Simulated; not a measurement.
Consider Si4W2S (slab).

```xyz
7
Lattice="3.2293 0.0000 0.0000 0.0000 3.2293 0.0000 0.0000 0.0000 21.9373" Properties=species:S:1:pos:R:3 pbc="T T T"
Si    0.0000    0.0000    4.0000
W     1.6146    1.6146    5.3014
Si    0.0000    0.0000    6.6029
Si    1.6146    1.6146    7.8757
W     0.0000    0.0000    9.1663
Si    1.6146    1.6146   10.4373
S     2.0183    2.0183   12.4310
```

Not relaxed (largest force 0.7 eV/Å); PAW files of the earlier set (soft_1).

Method: DFT PBE, scalar-relativistic, plane waves, PAW.

What can the converged valence pseudo-density and electron localisation function tell about the bonding?

Answer. Si–S (2.07 Å): the density is about 0.9 e/Å³ at the midpoint; the ELF peaks at about 0.90 between the atoms.
Si–Si (2.56 Å): the density is about 0.33 e/Å³ at the midpoint; the ELF is about 0.40 at the midpoint.
Si–W (2.56 Å): the density is about 0.49 e/Å³ at the midpoint; the ELF peaks at about 0.80 in the valence shell of Si, 0.9 Å from its nucleus, and is about 0.50 at the midpoint.
Si–Si (2.60 Å): the density is about 0.33 e/Å³ at the midpoint; the ELF peaks at about 0.50 in the valence shell of Si, 0.9 Å from its nucleus, and is about 0.45 at the midpoint.

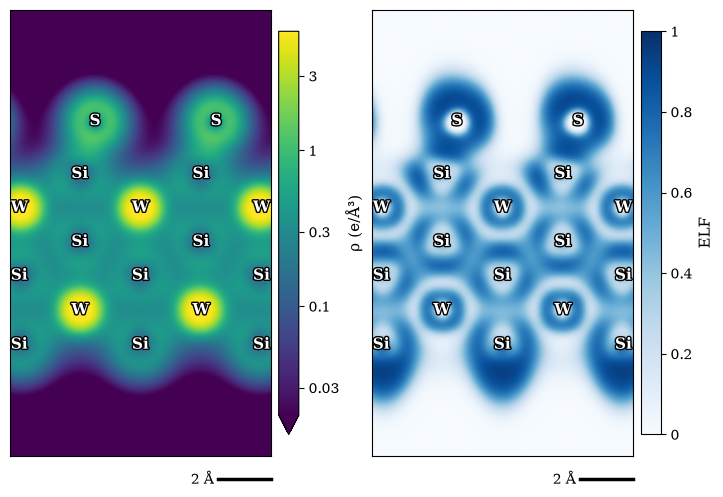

Computed valence pseudo-density and electron localisation function on the (11̄0) plane of the calculation cell, a cut from vacuum to vacuum, in this order. 

In a PAW calculation such maps are meaningful between the atoms, not at the nuclei.

Cost: the PBE relaxation behind this (7 atoms in its input) needed 38 s (wall time) on one thread of Arm Neoverse V1, with a peak memory of 0.46 GiB. Command: `dft run input.yaml --threads 1 --pin off --max-ram 3072MiB --backend cpu --events-out ev --progress --plain --runs-dir out`. The host was shared with other jobs. The program was a development build.
